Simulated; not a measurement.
**CH5FNSi: single-point calculation**

System: CH5FNSi, multiplicity 2.
Method: UKS r2SCAN0-D4/def2-TZVPP.

The geometry comes from this level: PBE0-D4/def2-TZVP.

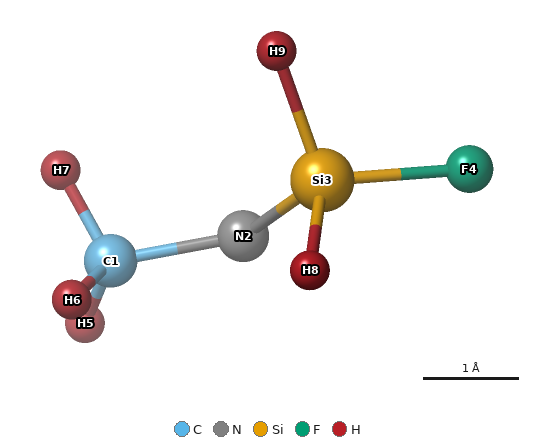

**Figure 1.** The input geometry (ball-and-stick view, seen at a tilt; atoms are numbered from 1 in the order of the input). Bond lengths as drawn: C–H 1.09 to 1.10 Å, C–N 1.42 Å, F–Si 1.59 Å, H–Si 1.49 Å and N–Si 1.72 Å.

## Input file
```yaml
crystal:
  periodic: [false, false, false]
  atoms:
    - {symbol: C, position_ang: [-0.122333, 1.358399, -0.362157]}
    - {symbol: N, position_ang: [-0.726885, 0.216460, 0.223315]}
    - {symbol: Si, position_ang: [0.073391, -1.298563, 0.391979]}
    - {symbol: F, position_ang: [-0.905884, -2.310355, 1.134523]}
    - {symbol: H, position_ang: [-0.651436, 2.275599, -0.086694]}
    - {symbol: H, position_ang: [0.949642, 1.477039, -0.146803]}
    - {symbol: H, position_ang: [-0.201060, 1.267949, -1.458668]}
    - {symbol: H, position_ang: [1.291752, -1.159167, 1.230414]}
    - {symbol: H, position_ang: [0.381214, -1.873461, -0.943010]}
basis:
  gaussian: {orbitals: def2-TZVPP}
magnetization: {spin_polarized: true, initial_magnetization: 1}
hamiltonian: {xc: {name: r2SCAN0}, dispersion: d4}
output: {orbitals: {seedname: orbitals}}
```

Machine: 4 threads of Arm Neoverse V2, 23 GiB of memory available, shared host.

Run as:
```bash
dft run in.yaml --threads 4 --pin off --events-out ev --progress --plain --max-ram 10444MiB
```

## What the program printed
```
Functional definition: r2SCAN0
  name "r2SCAN0"
  cite "Bursch, Neugebauer, Ehlert & Grimme, J. Chem. Phys. 156, 134105 (2022) doi:10.1063/5.0086040"
  cite "Furness, Kaplan, Ning, Perdew & Sun, J. Phys. Chem. Lett. 11, 8208 (2020) doi:10.1021/acs.jpclett.0c02405"
  cite "Furness, Kaplan, Ning, Perdew & Sun, J. Phys. Chem. Lett. 11, 9248 (2020) doi:10.1021/acs.jpclett.0c03077"
  parent r2scan
  parameter a = 0.25
  parameter k0 = 0.174
  parameter k1 = 0.065
  parameter a1 = 4.9479
  exchange = (1 - a)*r2scan_x(k0 = k0, k1 = k1, a1 = a1) + a*exact_x
  correlation = r2scan_c
1077 factors; their error is unknown
mean field evaluation 1: about -13195.3223 eV, gradient 3.9e1 eV
mean field evaluation 2: about -13189.4110 eV, gradient 5.4e1 eV
mean field evaluation 4: about -13201.7705 eV, gradient 3.4e0 eV
mean field evaluation 8: about -13201.8249 eV, gradient 1.7e-1 eV
mean field evaluation 16: about -13201.8483 eV, gradient 4.2e-3 eV
mean field -13201.84831318 eV, -485.1589769751 hartree, gradient 5.1e-5 eV, S^2 0.757116; 2 other end points of the search recorded, 0 dependent functions left out
reference -13201.84832344 eV, -485.1589773523 hartree; 21, 20 occupied and 184, 185 virtual orbitals, 1077 factors
Total energy: -13201.88988486 eV, -485.1605047063 hartree
```

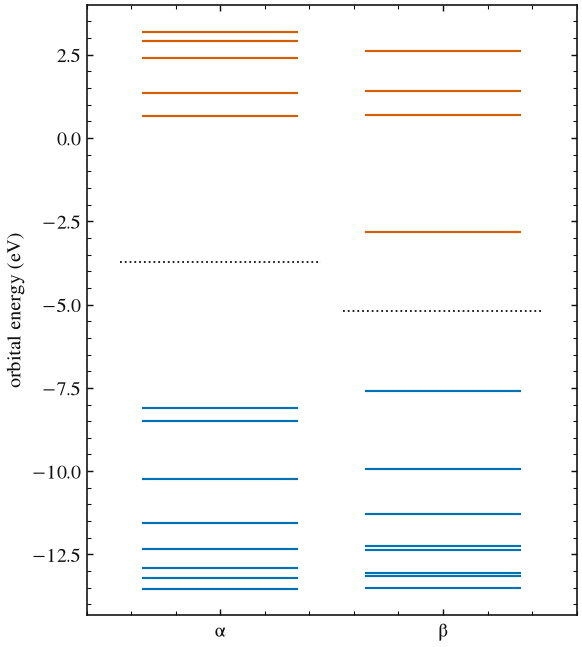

**Figure 2.** Orbital energies near the frontier for α and β spins; the dotted line parts filled from empty levels, and levels within 0.02 eV of each other stand side by side. α: highest filled −8.11 eV, lowest empty 0.66 eV, 8.77 eV apart; β: highest filled −7.59 eV, lowest empty −2.82 eV, 4.77 eV apart.

## Results in brief

| quantity | value |
| --- | --- |
| outcome | converged |
| total energy | −13201.8899 eV |
| mean-field energy | −13201.8483 eV |
| dispersion energy | −0.0416 eV |
| ⟨S²⟩ | 0.757 |
| SCF solution under orbital rotations | stable |
| HOMO (either spin) | −7.59 eV |
| LUMO (either spin) | −2.82 eV |
| wall time | 7.5 s (CPU time 27 s) |
| peak memory | 0.58 GiB |
